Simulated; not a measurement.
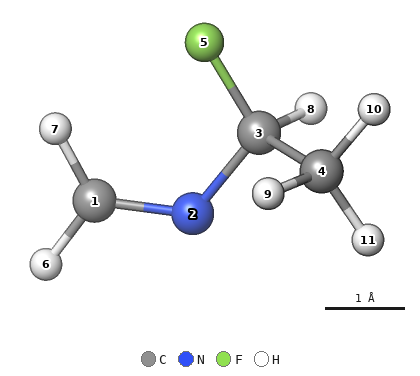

Fig. 1: The input geometry (ball-and-stick view, seen at a tilt; atoms are numbered from 1 in the order of the input). Bond lengths as drawn: C–C 1.51 Å, C–F 1.40 Å, C–H 1.09 to 1.10 Å and C–N 1.26 to 1.42 Å.

Run report: C3H6FN, molecular dynamics (part 1 of 2)

System: C3H6FN.
Method: UKS r2SCAN/def2-SVP.

The geometry comes from this level: PBE0-D4/def2-TZVP. Figures and captions count atoms from 1; the log counts them from 0 in places.

### Input file
```yaml
crystal:
  periodic: [false, false, false]
  atoms:
    - {symbol: C, position_ang: [-1.392334, 1.300575, 0.198923]}
    - {symbol: N, position_ang: [-0.908213, 0.349564, -0.469124]}
    - {symbol: C, position_ang: [0.482906, 0.068471, -0.408619]}
    - {symbol: C, position_ang: [0.723925, -1.334625, 0.090968]}
    - {symbol: F, position_ang: [1.192560, 0.951504, 0.406881]}
    - {symbol: H, position_ang: [-2.463571, 1.485404, 0.135355]}
    - {symbol: H, position_ang: [-0.795413, 1.953888, 0.839053]}
    - {symbol: H, position_ang: [0.886553, 0.203386, -1.418602]}
    - {symbol: H, position_ang: [0.328893, -1.437169, 1.103383]}
    - {symbol: H, position_ang: [1.792882, -1.548440, 0.099578]}
    - {symbol: H, position_ang: [0.217211, -2.049658, -0.557197]}
basis:
  gaussian: {orbitals: def2-SVP}
magnetization: {spin_polarized: true, initial_magnetization: 0}
hamiltonian: {xc: {name: r2SCAN}}
md: {timestep: 2 fs, n_steps: 20, ensemble: nve, temperature: 1000, initial_velocities: maxwell_boltzmann, seed: 985}
```

Run as:
```bash
dft run in.yaml --threads 4 --pin off --events-out ev --progress --plain --max-ram 10444MiB
```

### What the program printed
```
Functional definition: r2SCAN
  name "r2SCAN"
  cite "Furness, Kaplan, Ning, Perdew & Sun, J. Phys. Chem. Lett. 11, 8208 (2020) doi:10.1021/acs.jpclett.0c02405"
  cite "Furness, Kaplan, Ning, Perdew & Sun, J. Phys. Chem. Lett. 11, 9248 (2020) doi:10.1021/acs.jpclett.0c03077"
  parent r2scan
  parameter k0 = 0.174
  parameter k1 = 0.065
  parameter a1 = 4.9479
  exchange = r2scan_x(k0 = k0, k1 = k1, a1 = a1)
  correlation = r2scan_c
1142 factors; their error is unknown
mean field evaluation 1: about -7399.0411 eV, gradient 3.7e1 eV
mean field evaluation 2: about -7395.2317 eV, gradient 4.6e1 eV
mean field evaluation 4: about -7405.5023 eV, gradient 2.2e0 eV
mean field evaluation 8: about -7405.5255 eV, gradient 5.6e-2 eV
mean field evaluation 16: about -7405.4553 eV, gradient 2.5e-4 eV
mean field -7405.45525316 eV, -272.1454609557 hartree, gradient 3.2e-5 eV, S^2 0.000000; 0 other end points of the search recorded, 0 dependent functions left out
the calculation of the forces begins
reference -7405.45526320 eV, -272.1454613247 hartree; 20, 20 occupied and 80, 80 virtual orbitals, 1142 factors
md step     0: t =     0.00 fs  T =  1000.0 K  F+E_penalty+E_count = -7405.45525316 eV  E_kin = 1.163340 eV  conserved = -7404.29191317 eV  (33 SCF iters)
these checks for a lower state are left out or cut short: starts, cluster_reference, orbital_swaps, neighbouring_geometries, increment
1142 factors; their error is unknown
mean field -7404.96933307 eV, -272.1276037217 hartree, gradient 1.0e-5 eV, S^2 0.000000; 0 other end points of the search recorded, 0 dependent functions left out
[... from here on the field's lines of each further geometry are left out, up to the last ...]
md step     1: t =     2.00 fs  T =   699.5 K  F+E_penalty+E_count = -7404.96933307 eV  E_kin = 0.813712 eV  conserved = -7404.15562088 eV  (36 SCF iters)
md step     2: t =     4.00 fs  T =   443.4 K  F+E_penalty+E_count = -7404.66727752 eV  E_kin = 0.515778 eV  conserved = -7404.15149913 eV  (35 SCF iters)
md step     3: t =     6.00 fs  T =   492.5 K  F+E_penalty+E_count = -7404.79481520 eV  E_kin = 0.572944 eV  conserved = -7404.22187136 eV  (36 SCF iters)
md step     4: t =     8.00 fs  T =   300.5 K  F+E_penalty+E_count = -7404.44213358 eV  E_kin = 0.349576 eV  conserved = -7404.09255714 eV  (36 SCF iters)
md step     5: t =    10.00 fs  T =   627.2 K  F+E_penalty+E_count = -7405.02455793 eV  E_kin = 0.729667 eV  conserved = -7404.29489102 eV  (35 SCF iters)
md step     6: t =    12.00 fs  T =   626.4 K  F+E_penalty+E_count = -7404.94562816 eV  E_kin = 0.728750 eV  conserved = -7404.21687805 eV  (35 SCF iters)
md step     7: t =    14.00 fs  T =   466.4 K  F+E_penalty+E_count = -7404.73463937 eV  E_kin = 0.542528 eV  conserved = -7404.19211174 eV  (35 SCF iters)
md step     8: t =    16.00 fs  T =   535.0 K  F+E_penalty+E_count = -7404.87150761 eV  E_kin = 0.622348 eV  conserved = -7404.24915947 eV  (36 SCF iters)
md step     9: t =    18.00 fs  T =   331.1 K  F+E_penalty+E_count = -7404.56495165 eV  E_kin = 0.385165 eV  conserved = -7404.17978698 eV  (35 SCF iters)
md step    10: t =    20.00 fs  T =   406.3 K  F+E_penalty+E_count = -7404.76066110 eV  E_kin = 0.472656 eV  conserved = -7404.28800513 eV  (35 SCF iters)
md step    11: t =    22.00 fs  T =   404.4 K  F+E_penalty+E_count = -7404.69805300 eV  E_kin = 0.470460 eV  conserved = -7404.22759316 eV  (36 SCF iters)
md step    12: t =    24.00 fs  T =   306.9 K  F+E_penalty+E_count = -7404.58067724 eV  E_kin = 0.357052 eV  conserved = -7404.22362476 eV  (36 SCF iters)
md step    13: t =    26.00 fs  T =   378.2 K  F+E_penalty+E_count = -7404.69264287 eV  E_kin = 0.439941 eV  conserved = -7404.25270190 eV  (37 SCF iters)
md step    14: t =    28.00 fs  T =   329.3 K  F+E_penalty+E_count = -7404.59770520 eV  E_kin = 0.383129 eV  conserved = -7404.21457632 eV  (36 SCF iters)
md step    15: t =    30.00 fs  T =   469.6 K  F+E_penalty+E_count = -7404.83541764 eV  E_kin = 0.546333 eV  conserved = -7404.28908462 eV  (36 SCF iters)
md step    16: t =    32.00 fs  T =   546.9 K  F+E_penalty+E_count = -7404.87485278 eV  E_kin = 0.636200 eV  conserved = -7404.23865262 eV  (36 SCF iters)
md step    17: t =    34.00 fs  T =   526.3 K  F+E_penalty+E_count = -7404.86483925 eV  E_kin = 0.612273 eV  conserved = -7404.25256585 eV  (36 SCF iters)
md step    18: t =    36.00 fs  T =   523.9 K  F+E_penalty+E_count = -7404.86134444 eV  E_kin = 0.609489 eV  conserved = -7404.25185506 eV  (35 SCF iters)
md step    19: t =    38.00 fs  T =   458.2 K  F+E_penalty+E_count = -7404.78003077 eV  E_kin = 0.532996 eV  conserved = -7404.24703518 eV  (36 SCF iters)
the calculation of the forces begins
reference -7404.84738720 eV, -272.1231222939 hartree; 20, 20 occupied and 80, 80 virtual orbitals, 1142 factors
1142 factors; their error is unknown
mean field evaluation 192: about -7404.8474 eV, gradient 5.6e-3 eV
mean field -7404.84737733 eV, -272.1231219309 hartree, gradient 2.2e-5 eV, S^2 0.000000; 1 other end points of the search recorded, 0 dependent functions left out
the calculation of the forces begins
reference -7404.84738720 eV, -272.1231222939 hartree; 20, 20 occupied and 80, 80 virtual orbitals, 1142 factors
md step    20: t =    40.00 fs  T =   497.2 K  F+E_penalty+E_count = -7404.84737733 eV  E_kin = 0.578378 eV  conserved = -7404.26899935 eV  (34 SCF iters)
```

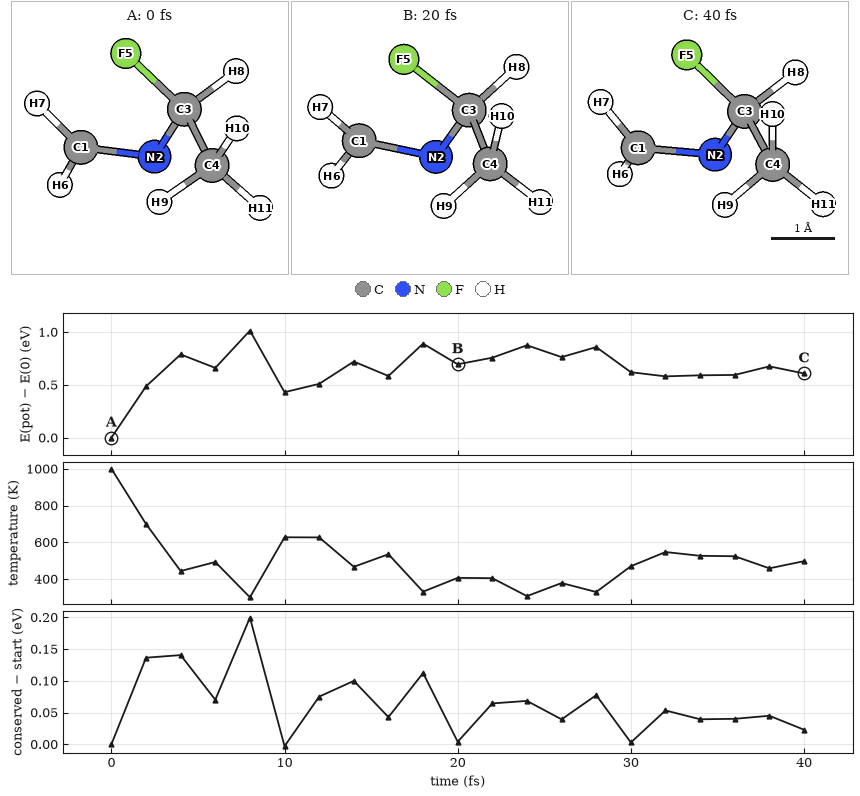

Fig. 2: Frames of the molecular dynamics (ball-and-stick, seen at a tilt) above the curves, on which the letters mark them. The trajectory kept here has 21 frames over 40 fs. The temperature starts at 1000 K, ranges from 300 to 1000 K and averages 441 K over the second half. The potential energy ends 0.608 eV above its first value. The conserved quantity stays within 0.2 eV. After an unweighted best fit of the last frame on the first, the root-mean-square displacement is 0.16 Å, and H10 has moved furthest (0.38 Å).

```
Total energy: -7404.84738720 eV, -272.1231222939 hartree
Atom 0 at    -1.379716     1.301566     0.260563 Å, force     1.025084    -0.969414    -2.119718 eV/Å
Atom 1 at    -0.917078     0.392994    -0.514764 Å, force    -0.173716    -0.603638     0.750895 eV/Å
Atom 2 at     0.467179     0.035637    -0.396944 Å, force    -1.146279     0.684573    -0.824019 eV/Å
Atom 3 at     0.760149    -1.354509     0.095859 Å, force     1.133251     2.355148    -0.106592 eV/Å
Atom 4 at     1.162168     0.934898     0.384959 Å, force     0.509296     0.322102     0.853032 eV/Å
Atom 5 at    -2.369129     1.629317     0.071807 Å, force    -1.573725     0.281300     0.169471 eV/Å
Atom 6 at    -0.719953     1.907580     0.825291 Å, force     0.739888     0.794848     1.369356 eV/Å
Atom 7 at     0.894341     0.177523    -1.384721 Å, force     0.170611    -0.085784    -0.821653 eV/Å
Atom 8 at     0.263360    -1.490059     0.996095 Å, force    -1.133312    -0.181555     2.445362 eV/Å
Atom 9 at     1.823064    -1.170325     0.331014 Å, force     0.127730    -1.474277    -0.355403 eV/Å
Atom 10 at     0.376290    -2.120777    -0.522396 Å, force     0.321172    -1.123304    -1.360731 eV/Å
Dipole moment:     0.003457    -0.060927     0.052635 e Å
```

### Trajectory as extended XYZ (Å, eV, eV/Å), 19 of the 21 frames kept, from step=0 to step=20
```
11
Properties=species:S:1:pos:R:3:forces:R:3 step=0 time_fs=0.0 energy=-7405.45525 temperature=1000.0
C    -1.3923    1.3006    0.1989   -0.1596   0.2133   0.1467
N    -0.9082    0.3496   -0.4691    0.1822  -0.5487  -0.4099
C     0.4829    0.0685   -0.4086   -0.1028   0.0280   0.1826
C     0.7239   -1.3346    0.0910   -0.0151   0.1090  -0.1079
F     1.1926    0.9515    0.4069    0.1004   0.1105   0.1440
H    -2.4636    1.4854    0.1354   -0.4009   0.0998   0.0036
H    -0.7954    1.9539    0.8391    0.2279   0.2652   0.2499
H     0.8866    0.2034   -1.4186    0.1174   0.0113  -0.3485
H     0.3289   -1.4372    1.1034   -0.1083  -0.0141   0.2837
H     1.7929   -1.5484    0.0996    0.2990  -0.0611   0.0175
H     0.2172   -2.0497   -0.5572   -0.1402  -0.2133  -0.1617
11
Properties=species:S:1:pos:R:3:forces:R:3 step=1 time_fs=2.0 energy=-7404.96933 temperature=699.5
C    -1.3806    1.2958    0.2149    1.0033   1.2872   0.3807
N    -0.8962    0.3459   -0.4864   -1.1450   0.5575   0.6834
C     0.4710    0.0592   -0.3947    0.6285   0.3523  -1.4830
C     0.7273   -1.3192    0.0714   -2.4774  -0.8945   3.3531
F     1.1746    0.9499    0.4056    0.2820   0.0085   0.1838
H    -2.4589    1.5549    0.1310    0.3637  -0.2571   0.0748
H    -0.7064    2.0213    0.8639   -1.2431  -1.3805  -0.9830
H     0.8804    0.1561   -1.4307   -0.0157   0.2148   0.2283
H     0.3115   -1.3761    1.2235    0.8495  -0.2048  -2.7494
H     1.7417   -1.5506    0.1057    2.4643  -0.0233   0.2647
H     0.3329   -2.1349   -0.5517   -0.7102   0.3400   0.0465
11
Properties=species:S:1:pos:R:3:forces:R:3 step=2 time_fs=4.0 energy=-7404.66728 temperature=443.4
C    -1.3656    1.2952    0.2320    1.1049   1.1794  -0.4332
N    -0.8873    0.3438   -0.5017   -2.1638   1.3524   1.4919
C     0.4610    0.0511   -0.3855    1.1057   0.7025  -2.5903
C     0.7227   -1.3067    0.0626   -0.2470  -2.7167   3.9580
F     1.1571    0.9484    0.4048    0.4666  -0.0301   0.2455
H    -2.4403    1.6145    0.1294    0.7154  -0.5554   0.1193
H    -0.6649    2.0359    0.8511   -1.4136  -1.6226  -0.9221
H     0.8735    0.1170   -1.4340   -0.0299   0.4102   0.4339
H     0.3266   -1.3229    1.2383    0.7670  -0.5375  -2.9140
H     1.7848   -1.5537    0.1220    0.5896   0.6811   0.2240
H     0.4214   -2.2070   -0.5444   -0.8949   1.1366   0.3868
11
Properties=species:S:1:pos:R:3:forces:R:3 step=3 time_fs=6.0 energy=-7404.79482 temperature=492.5
C    -1.3471    1.2984    0.2478    0.4226  -0.1384  -1.8806
N    -0.8845    0.3454   -0.5130   -2.5724   1.5702   1.8641
C     0.4547    0.0452   -0.3847    1.1382   0.8309  -2.8441
C     0.7174   -1.3028    0.0665    2.4647  -3.2267   2.5550
F     1.1406    0.9468    0.4044    0.6316   0.0050   0.3397
H    -2.3943    1.6528    0.1325    0.2302  -0.5734   0.0893
H    -0.6776    1.9884    0.8030   -0.2021  -0.4791   0.2304
H     0.8656    0.0936   -1.4208    0.1380   0.5675   0.0656
H     0.3711   -1.2902    1.1416   -0.0287  -0.8305  -0.7542
H     1.8505   -1.5307    0.1468   -1.2435   1.0104  -0.0032
H     0.4756   -2.2357   -0.5223   -0.9784   1.2641   0.3379
11
Properties=species:S:1:pos:R:3:forces:R:3 step=4 time_fs=8.0 energy=-7404.44213 temperature=300.5
C    -1.3272    1.3011    0.2575   -1.1950  -2.3478  -3.6481
N    -0.8886    0.3514   -0.5191   -2.3045   1.2351   1.7487
C     0.4519    0.0420   -0.3930    0.7707   0.5786  -2.2119
C     0.7199   -1.3094    0.0786    4.6629  -1.7354  -2.6468
F     1.1254    0.9452    0.4048    0.7659   0.0396   0.3874
H    -2.3394    1.6692    0.1389   -0.7241  -0.3159   0.0225
H    -0.6980    1.9225    0.7637    2.1431   1.7363   2.1663
H     0.8629    0.0919   -1.4050    0.3664   0.6023  -0.5507
H     0.4145   -1.2894    1.0159   -1.9939  -0.8386   5.1466
H     1.8686   -1.4690    0.1715   -1.4359   0.6986  -0.1327
H     0.4924   -2.2160   -0.4873   -1.0556   0.3473  -0.2814
```

Time and hardware: the run behind this (11 atoms in its input) took 24 s (wall time) on 4 threads of Intel Xeon 6975P-C. The host was shared with other jobs. The program was a development build.
